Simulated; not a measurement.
## K_Ca (−1) in a 54-atom cell of CaO (Fm-3m)

One charge state (−1) of a substitutional impurity in CaO (Fm-3m), run in a cell of 54 host atoms with 1 Ca taken out and 1 K put in.

Program: an electronic-structure code. Level of theory: plane-wave PAW DFT, r2SCAN; relaxation and single points of a defect supercell at fixed charge in a uniform background. Results are calculated unless marked as measured.

## Step 1: Set-up

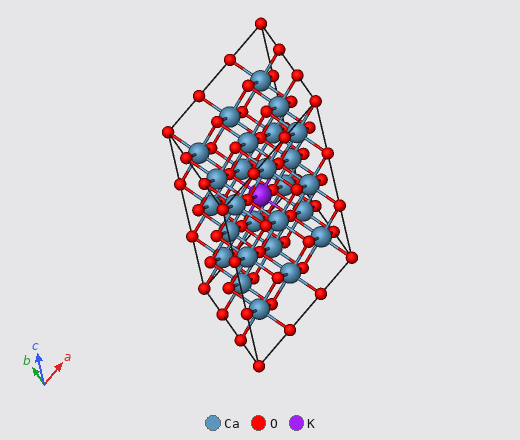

Start, viewed from a free direction; calcium blue, oxygen red, potassium purple. Bonds to atoms that aren't drawn are left out. Some periodic images of atoms are drawn too.

The cell holds 54 atoms: 26 Ca, 27 O and 1 K. Its edges and angles: a = 10.173 Å, b = 10.173 Å, c = 10.173 Å, α = 60.0°, β = 60.0°, γ = 60.0°. It derives from CaO (space group Fm-3m). Nearest the centre at fractional (0.667, 0.667, 0.333): K51 at 0.00 Å, O32 at 2.40 Å, O28 at 2.40 Å, O44 at 2.40 Å, O34 at 2.40 Å, O46 at 2.40 Å, O50 at 2.40 Å, Ca45 at 3.39 Å. The cell carries charge −1.

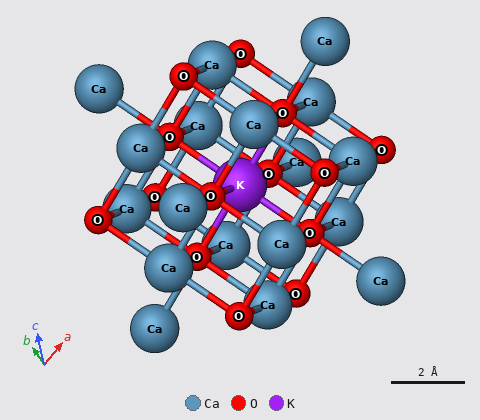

The atoms within 5 Å of the centre.

As a file:

```xyz
54
Lattice="0.0000 7.1931 7.1931 7.1931 0.0000 7.1931 7.1931 7.1931 0.0000" Properties=species:S:1:pos:R:3 pbc="T T T"
Ca    0.0000    0.0000    0.0000
O     2.3977    2.3977    2.3977
Ca    2.3977    2.3977    0.0000
O     4.7954    4.7954    2.3977
Ca    4.7954    4.7954    0.0000
O     7.1931    7.1931    2.3977
Ca    2.3977    0.0000    2.3977
O     4.7954    2.3977    4.7954
Ca    4.7954    2.3977    2.3977
O     7.1931    4.7954    4.7954
Ca    7.1931    4.7954    2.3977
O     9.5908    7.1931    4.7954
Ca    4.7954    0.0000    4.7954
O     7.1931    2.3977    7.1931
Ca    7.1931    2.3977    4.7954
O     9.5908    4.7954    7.1931
Ca    9.5908    4.7954    4.7954
O    11.9885    7.1931    7.1931
Ca    0.0000    2.3977    2.3977
O     2.3977    4.7954    4.7954
Ca    2.3977    4.7954    2.3977
O     4.7954    7.1931    4.7954
Ca    4.7954    7.1931    2.3977
O     7.1931    9.5908    4.7954
Ca    2.3977    2.3977    4.7954
O     4.7954    4.7954    7.1931
Ca    4.7954    4.7954    4.7954
O     7.1931    7.1931    7.1931
Ca    7.1931    7.1931    4.7954
O     9.5908    9.5908    7.1931
Ca    4.7954    2.3977    7.1931
O     7.1931    4.7954    9.5908
Ca    7.1931    4.7954    7.1931
O     9.5908    7.1931    9.5908
Ca    9.5908    7.1931    7.1931
O    11.9885    9.5908    9.5908
Ca    0.0000    4.7954    4.7954
O     2.3977    7.1931    7.1931
Ca    2.3977    7.1931    4.7954
O     4.7954    9.5908    7.1931
Ca    4.7954    9.5908    4.7954
O     7.1931   11.9885    7.1931
Ca    2.3977    4.7954    7.1931
O     4.7954    7.1931    9.5908
Ca    4.7954    7.1931    7.1931
O     7.1931    9.5908    9.5908
Ca    7.1931    9.5908    7.1931
O     9.5908   11.9885    9.5908
Ca    4.7954    4.7954    9.5908
O     7.1931    7.1931   11.9885
K     7.1931    7.1931    9.5908
O     9.5908    9.5908   11.9885
Ca    9.5908    9.5908    9.5908
O    11.9885   11.9885   11.9885
```

The host's dielectric constants go in as inputs: 3.85 for the electrons alone, 16.67 with the ions, computed on the host (DFPT, PBEsol, on the r2SCAN cell), and a cell off the functional's own equilibrium shifts the ionic part.

The cell's shortest repeat is 10.2 Å.

## Step 2: Geometry, r2SCAN

Random displacements of about 0.05 Å break the site symmetry at the start, so that the relaxation can reach a distorted minimum if there is one. Forces are taken at one point at (¼, ¼, ¼). The cell holds 1 electron more than the neutral one, with a uniform background that keeps it neutral on the whole.

Input file qm1.relax/input.yaml:

```yaml
crystal:
  lattice:
    - [0.0, 2.39769239, 2.39769239]
    - [2.39769239, 0.0, 2.39769239]
    - [2.39769239, 2.39769239, 0.0]
  atoms:
    - { symbol: Ca, position: [0.0, 0.0, 0.0] }
    - { symbol: O, position: [0.5, 0.5, 0.5] }
  supercell: [3, 3, 3]
  defects: [{ substitution: { at: 50, symbol: K } }]
total_charge: -1
basis:
  ecutwfc: 500
  xc_grid: 2
hamiltonian:
  xc: r2scan
  pseudopotentials: { kind: paw, paw: { folder: soft_1 } }
kpoints:
  mp_grid: { grid: [1, 1, 1], shift: [0.25, 0.25, 0.25] }
scf:
  occupations: { method: fixed }
  max_iter: 60
output:
  forces: true
  charged_corrections: { epsilon: 3.85, static_epsilon: 16.67 }
relax:
  f_tol: 0.02
  max_steps: 80
  random_displacement: { amplitude: 0.05, seed: 4441 }
checkpoint:
  write: "../qm1.relax.run"
  compress: false
  write_wavefunctions: true
  write_every: 100000
```

Command:

```bash
$ dft run input.yaml --threads 4 --pin off --max-ram 15073MiB --backend cpu --events-out ev --progress --plain --runs-dir out
```

Numbers of over 12 decimals in the logs are rounded to 6 here.

The log of the run:

```text
[... repeated set-up lines and file paths are left out, and long positions are rounded to six places ...]
Engine: dft, aarch64-unknown-linux-gnu
Pseudopotentials: kind: paw
Pseudopotential: Ca, paw, valence charge 10, recommended cutoff 500 eV (meta_gga), soft_1/Ca.paw
Pseudopotential: O, paw, valence charge 6, recommended cutoff 500 eV (meta_gga), soft_1/O.paw
Pseudopotential: K, paw, valence charge 9, recommended cutoff 500 eV (meta_gga), soft_1/K.paw
Functional definition: r2SCAN
  parameter k0 = 0.174
  parameter k1 = 0.065
  parameter a1 = 4.9479
  exchange = r2scan_x(k0 = k0, k1 = k1, a1 = a1)
  correlation = r2scan_c
Crystal: 54 atoms, lattice volume = 744.345 Å³
Basis set: ecut = 500 eV, 18883 PW (Γ), exchange–correlation on 150×150×150 points (8 copies of the dense FFT grid, shifted against one another)
Bands: 270, of which v1, the nominal top of the filled ones, is band 216 counted from 1 (215 counted from 0)
Symmetry: 1 space group operations
k-points: 1
Non-local potential: Ca, projectors of the file, l = 0: 3, l = 1: 2, l = 2: 2
Non-local potential: O, projectors of the file, l = 0: 2, l = 1: 2, l = 2: 1
Non-local potential: K, projectors of the file, l = 0: 3, l = 1: 2, l = 2: 2
PAW form: soft (Blöchl's): semilocal exchange-correlation on the pseudo side does not see the compensation charge
PAW frozen core: Ca, regenerated for the run's functional (the file was generated under x = pbe(κ = 0.804, μ = 0.219515), c = pbe(β = 0.066725))
PAW frozen core: O, regenerated for the run's functional (the file was generated under x = pbe(κ = 0.804, μ = 0.219515), c = pbe(β = 0.066725))
PAW frozen core: K, regenerated for the run's functional (the file was generated under x = pbe(κ = 0.804, μ = 0.219515), c = pbe(β = 0.066725))
PAW one-centre angular grid: Ca, 302 points (default); XC on 160 Gauss nodes
PAW one-centre angular grid: O, 302 points (default); XC on 160 Gauss nodes
PAW one-centre angular grid: K, 302 points (default); XC on 160 Gauss nodes
Initial density: superposition of atomic densities (chi_scale 0.1, normalization cell, long waves kept (reshape's long-wave potential 0.05 eV rms))
Initial wavefunctions: pseudopotential atomic-orbital guess
Functional: x = r2scan, c = r2scan; τ floored in thin density (d = 2e-4 eV/Å³)
SCF iter   1: F=—  HF=-64349.254980 eV  |F-HF|=—  |Δ(HF+E_count)|=         —  Δρ=8.72e-2  dr2=4.73e1  dr2_τ=1.17e0  ethr=3.10e-3  ⟨swp⟩=5.0  Hψ=829  notcnv=0  defer=54
preconditioner: auto → Resta (q_TF=auto, 2.492 Å⁻¹)  ε∞=3.1  [insulator: Δε(μ)=3.464 eV  Ē_g=18.279 eV  n_scr=180 (ndim 8)  ℏωp=26.5 eV  f_vac=0.000  ε∞_Penn≈3.1]
SCF iter   2: F=—  HF=-64345.435637 eV  |F-HF|=—  |Δ(HF+E_count)|=    3.82e0  Δρ=3.50e-2  dr2=1.02e1  dr2_τ=1.58e0  ethr=3.10e-3  ⟨swp⟩=9.0  Hψ=813  notcnv=0  defer=51
SCF iter   3: F=—  HF=-64345.229963 eV  |F-HF|=—  |Δ(HF+E_count)|=   2.06e-1  Δρ=1.76e-2  dr2=2.31e0  dr2_τ=1.57e-1  ethr=2.36e-3  ⟨swp⟩=3.0  Hψ=334  notcnv=0  defer=51
SCF iter   4: F=—  HF=-64346.175076 eV  |F-HF|=—  |Δ(HF+E_count)|=   9.45e-1  Δρ=3.73e-3  dr2=8.86e-2  dr2_τ=8.94e-3  ethr=5.35e-4  ⟨swp⟩=3.0  Hψ=508  notcnv=0  defer=51
SCF iter   5: F=—  HF=-64346.208228 eV  |F-HF|=—  |Δ(HF+E_count)|=   3.32e-2  Δρ=1.29e-3  dr2=9.94e-3  dr2_τ=1.13e-3  ethr=2.05e-5  ⟨swp⟩=3.0  Hψ=319  notcnv=0  defer=54
SCF iter   6: F=—  HF=-64346.209460 eV  |F-HF|=—  |Δ(HF+E_count)|=   1.23e-3  Δρ=5.00e-4  dr2=1.24e-3  dr2_τ=1.93e-4  ethr=2.30e-6  ⟨swp⟩=2.0  Hψ=385  notcnv=0  defer=52
SCF iter   7: F=—  HF=-64346.209897 eV  |F-HF|=—  |Δ(HF+E_count)|=   4.37e-4  Δρ=1.04e-4  dr2=4.45e-5  dr2_τ=7.90e-6  ethr=2.86e-7  ⟨swp⟩=2.0  Hψ=380  notcnv=0  defer=52
SCF iter   8: F=—  HF=-64346.209929 eV  |F-HF|=—  |Δ(HF+E_count)|=   3.20e-5  Δρ=4.55e-5  dr2=1.13e-5  dr2_τ=1.38e-6  ethr=2.31e-9  ⟨swp⟩=4.0  Hψ=787  notcnv=0
SCF iter   9: F=-64346.209927 eV  HF=-64346.209927 eV  |F-HF|=5.36e-8  |Δ(HF+E_count)|=   1.67e-6  Δρ=7.16e-6  dr2=2.56e-7  dr2_τ=3.64e-8  ethr=2.31e-9  ⟨swp⟩=4.0  Hψ=618  notcnv=0
SCF 1 converged in 9 iterations: F = -64346.209927 eV  dr2 = 2.56e-7
  greatest PAW one-centre occupation: 0.995 electrons in one spin orbital (limit 2), on the Ca atom at site 40 (counted from 0), in its partial waves of l = 0
relax step   1: F+E_penalty+E_count = -64346.20992736 eV  Δ(F+E_penalty+E_count) = +0.000e0 eV  max|allowed force component| = 2.616e0 eV/Å  Δτ_max = 0.0000 Å  (9 SCF iters, dr2 threshold 1.00e-5 eV, accepted)
[... the SCF cycles and remarks between the steps are left out from here to the last step ...]
relax step   2: F+E_penalty+E_count = -64347.71091044 eV  Δ(F+E_penalty+E_count) = -1.501e0 eV  max|allowed force component| = 8.016e-1 eV/Å  Δτ_max = 0.1943 Å  (6 SCF iters, dr2 threshold 1.00e-4 eV, accepted)
relax step   3: F+E_penalty+E_count = -64348.00703290 eV  Δ(F+E_penalty+E_count) = -2.961e-1 eV  max|allowed force component| = 5.556e-2 eV/Å  Δτ_max = 0.0675 Å  (6 SCF iters, dr2 threshold 4.02e-5 eV, accepted)
SCF iter   1: F=—  HF=-64348.003377 eV  |F-HF|=—  |Δ(HF+E_count)|=         —  Δρ=4.99e-4  dr2=1.48e-3  dr2_τ=2.08e-2  ethr=4.74e-6  ⟨swp⟩=6.0  Hψ=754  notcnv=0  defer=51
SCF iter   2: F=—  HF=-64348.007914 eV  |F-HF|=—  |Δ(HF+E_count)|=   4.54e-3  Δρ=2.33e-4  dr2=3.28e-4  dr2_τ=4.04e-5  ethr=3.43e-7  ⟨swp⟩=2.0  Hψ=507  notcnv=0  defer=51
SCF iter   3: F=—  HF=-64348.007849 eV  |F-HF|=—  |Δ(HF+E_count)|=   6.52e-5  Δρ=1.13e-4  dr2=7.29e-5  dr2_τ=1.23e-5  ethr=7.58e-8  ⟨swp⟩=2.0  Hψ=411  notcnv=0  defer=51
SCF iter   4: F=—  HF=-64348.009335 eV  |F-HF|=—  |Δ(HF+E_count)|=   1.49e-3  Δρ=3.07e-5  dr2=4.43e-6  dr2_τ=8.59e-7  ethr=1.69e-8  ⟨swp⟩=2.0  Hψ=332  notcnv=0  defer=48
SCF iter   5: F=—  HF=-64348.009338 eV  |F-HF|=—  |Δ(HF+E_count)|=   3.25e-6  Δρ=7.14e-6  dr2=3.43e-7  dr2_τ=7.12e-8  ethr=1.02e-9  ⟨swp⟩=2.0  Hψ=417  notcnv=0  defer=48
SCF iter   6: F=-64348.009338 eV  HF=-64348.009338 eV  |F-HF|=1.65e-8  |Δ(HF+E_count)|=   3.80e-8  Δρ=2.66e-6  dr2=2.60e-8  dr2_τ=3.11e-9  ethr=2.31e-11  ⟨swp⟩=4.0  Hψ=717  notcnv=0
SCF 4 converged in 6 iterations: F = -64348.009338 eV  dr2 = 2.60e-8
relax step   4: F+E_penalty+E_count = -64348.00933815 eV  Δ(F+E_penalty+E_count) = -2.305e-3 eV  max|allowed force component| = 2.777e-3 eV/Å  Δτ_max = 0.0052 Å  (6 SCF iters, accepted)
NSCF: frozen V_eff on 1 k-points
the band table was solved once a step of the walk had ended and its energy, with any forces and stress, was formed, with the checks that follow a solve (1217 applications of the Hamiltonian). They found nothing against the state; [...]
iter 1 solved again at ethr=6.04e-12 eV; its pass at ethr=3.10e-3 eV (dr2=2.61e-8 eV) is discarded
SCF iter   1: F=—  HF=-64348.009338 eV  |F-HF|=—  |Δ(HF+E_count)|=         —  Δρ=2.66e-6  dr2=2.60e-8  dr2_τ=3.11e-9  ethr=6.04e-12  ⟨swp⟩=1.0  Hψ=751  notcnv=0
SCF iter   2: F=-64348.009338 eV  HF=-64348.009338 eV  |F-HF|=6.80e-9  |Δ(HF+E_count)|=   1.43e-8  Δρ=1.50e-6  dr2=8.75e-9  dr2_τ=1.27e-9  ethr=6.01e-12  ⟨swp⟩=3.0  Hψ=530  notcnv=0
SCF 5 converged in 2 iterations: F = -64348.009338 eV  dr2 = 8.75e-9
NSCF: frozen V_eff on 1 k-points
the band table was solved once a step of the walk had ended and its energy, with any forces and stress, was formed, with the checks that follow a solve (872 applications of the Hamiltonian). They found nothing against the state; [...]
SCF converged after 2 iterations
Free energy (F): -64348.009338 eV
Harris-Foulkes:  -64348.009338 eV  (|F-HF|=6.80e-9)
Internal energy: -64348.009338 eV  (E = F + TS)
E sigma→0 (E₀):  -64348.009338 eV
Fermi energy:    7.387384 eV
--- Per-component energies (eV) ---
  E_band       = -2993.022001
  E_kinetic    = 11544.730509
  E_local      = -23864.376290  (includes V_loc(G=0)·N_el)
  E_nonlocal   = 3741.883792
  E_hartree    = 7940.415016
  E_xc         = -5422.738641
  E_vxc        = -7718.153499  (∫ρ·V_xc dr)
  E_paw        = -27886.187306  (= ΣΔE_a)
  E_vpaw       = -3051.303337  (= ΣTr[D̂ρ^β])
  E_aug_tail   = 0.007271  (compensation charges beyond the density's cutoff)
  E_vtau       = 473.359901  (kinetic-family band-sum trace: ∫τ·v_τ [+ j·A + Jᵃ·Aᵃ] dr)
  E_ewald      = -30394.947788
  E_core_change = -6.795900  (= ΣΔE_core)
  E_smearing   = -0.000000  (= −TS)
  E_closure    = -0.000000  (closes the sum)
  E_deformation_potential = -19.271270  (in the stress; not in F)
  Σ components = -64348.009338   (vs F -64348.009338, Δ=0.00e0)
--- Forces (eV/Å), atoms counted from 1 ---
  atom   1  Ca     0.00277975    -0.00057413    -0.00125408
  atom   2  O      0.00157177    -0.00127016    -0.00093476
  [... 25 atoms left out ...]
  atom  28  O     -0.00047355    -0.00258114    -0.00081624
  [... 3 atoms left out ...]
  atom  32  O      0.00061299    -0.00108566    -0.00304503
  [... 1 atom left out ...]
  atom  34  O      0.00182828    -0.00009049     0.00078676
  atom  35  Ca     0.00194782    -0.00046861     0.00031492
  [... 8 atoms left out ...]
  atom  44  O      0.00024863    -0.00279984    -0.00292088
  atom  45  Ca     0.00261855    -0.00150462     0.00072968
  atom  46  O      0.00189258    -0.00036975     0.00123573
  [... 2 atoms left out ...]
  atom  49  Ca     0.00219683    -0.00101183    -0.00018132
  atom  50  O      0.00339301     0.00021909    -0.00092566
  atom  51  K      0.00160269    -0.00144875    -0.00102457
  [... 3 atoms left out ...]
  max |Σ_I F_I| component: 7.65e-2 eV/Å
--- Charged-cell corrections in eV (Makov–Payne, q = -1.000 e, ε = 16.670) ---
  F (periodic)     = -64348.009338  (uncorrected; the corrections below are reported, never added to it)
  E_corr1          = +0.137647  (monopole, q²α_M/2εL)
  F Makov-Payne    = -64347.871691  (F + E_corr1; no measured alignment; for a localised charge, not one spread in a band: unchecked)
  no potential alignment in this run, which stands beside a crystal: run the host's input off dft write-host-input, and read the two finished runs by dft place-levels (neither reads a slab, a wire or a sheet, whose cell leaves a vacuum)
--- Band table (eV) ---
  k-point 0: bands = ["-31.7160", "-31.6965", "-31.6685", "-31.6679", [... 262 left out ...] "15.8342", "15.8343", "15.8749", "15.8749"]
--- Relaxed structure (4 steps of the walk, 4 accepted, 0 SCFs on fresh bases) ---
  F+E_penalty+E_count = -64348.00933815 eV   max|allowed force component| = 2.777e-3 eV/Å
  atoms:
    - { symbol: Ca, position: [-0.000289, 0.001777, -0.000643] }
    - { symbol: O, position: [0.165416, 0.167468, 0.167817] }
    [... 25 atoms left out ...]
    - { symbol: O, position: [0.487794, 0.489878, 0.511236] }
    [... 3 atoms left out ...]
    - { symbol: O, position: [0.487842, 0.845078, 0.156001] }
    [... 1 atom left out ...]
    - { symbol: O, position: [0.487835, 0.845075, 0.511236] }
    - { symbol: Ca, position: [0.333493, 0.667498, 0.665506] }
    [... 8 atoms left out ...]
    - { symbol: O, position: [0.843097, 0.489829, 0.155951] }
    - { symbol: Ca, position: [0.665420, 0.335640, 0.333623] }
    - { symbol: O, position: [0.843063, 0.489841, 0.511310] }
    [... 2 atoms left out ...]
    - { symbol: Ca, position: [0.665427, 0.667488, 0.001783] }
    - { symbol: O, position: [0.843095, 0.845122, 0.155976] }
    - { symbol: K, position: [0.665510, 0.667435, 0.333605] }
    [... 3 atoms left out ...]
```

The job ended after 65 s (4 threads of Arm Neoverse V2, shared host; peak memory 1.9 GiB).

Relaxation path:

```tsv
step	energy less that of the first step (eV)	largest force component (eV/Å)
1	0.0000	2.6163
2	-1.5010	0.8016
3	-1.7971	0.0556
4	-1.7994	0.0028
```

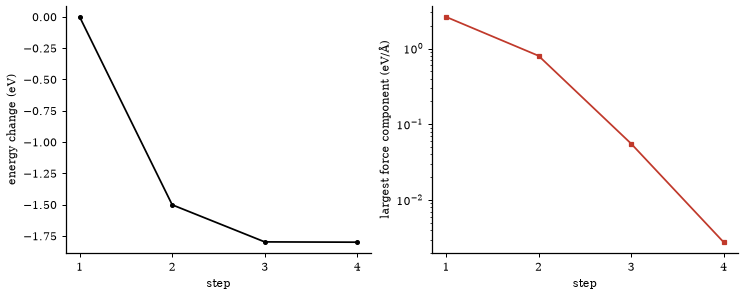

Energy and largest force along the relaxation.

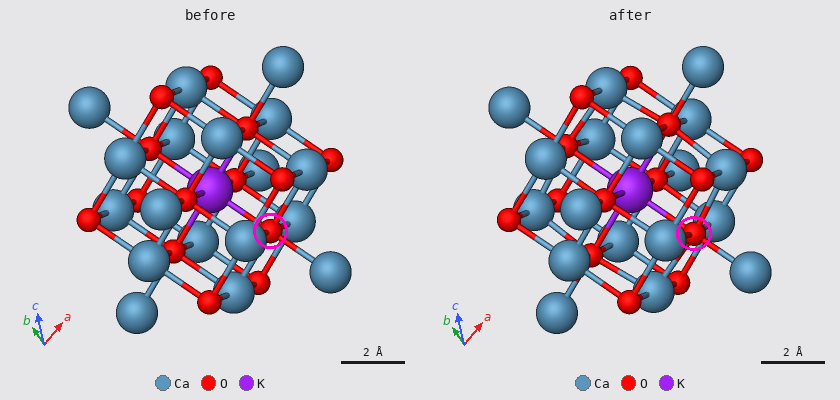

Before and after: the atoms that start within 5 Å of the centre. O44, which moves most, is ringed if it is among them.

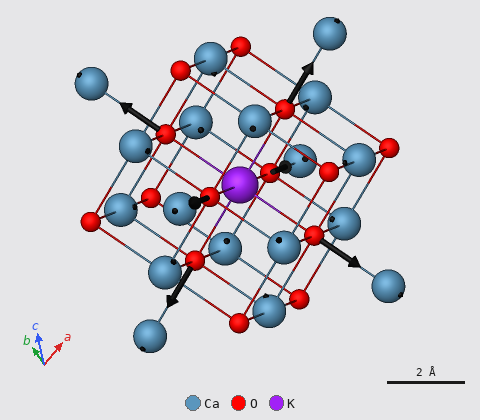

Displacements in the relaxation from the typed sites near the centre, exaggerated, the mean shift taken out; the longest in the cell stands for 0.16 Å.

The atoms that moved most (Å, from the sites as typed, ahead of the random displacement, the mean shift of all atoms taken out):

```tsv
atom	dx	dy	dz	length
O44	-0.158	0.000	0.000	0.158
O46	0.000	0.158	0.000	0.158
O50	0.000	0.000	0.158	0.158
O28	0.000	0.000	-0.157	0.157
O32	0.000	-0.157	0.000	0.157
O34	0.157	0.000	0.000	0.157
Ca39	-0.011	0.000	-0.011	0.015
Ca49	0.011	0.011	0.000	0.015
```

The largest force component ends at 0.0028 eV/Å, within the tolerance of 0.02 eV/Å. The energy fell by 1.80 eV, counted from the randomly displaced start.

Neighbours of K51 at the end:

```tsv
atom	distance (Å)
O46	2.555
O44	2.555
O34	2.555
O32	2.555
O50	2.556
O28	2.556
Ca15	3.375
Ca9	3.376
Ca45	3.376
Ca13	3.376
Ca49	3.376
Ca39	3.376
Ca53	3.376
Ca47	3.376
Ca37	3.376
Ca33	3.376
```

(Continued in part 2 of 2.)

[Logs are printed without paths, hosts, clocks, repeated set-up lines and the standing remarks that a program may print on its own settings, such as how far it seeks lower states.]

[Hosts, paths, dates, database ids (printed as entryN), source tags and the programs' standing remarks are cut or masked in the printed files.]

[A defect's name tells the site on which it was built; relaxed atoms can leave that site.]

[For some hosts the program warned that the k-mesh of the response run may be too coarse for force constants and the static dielectric constant; such warnings are not shown here.]
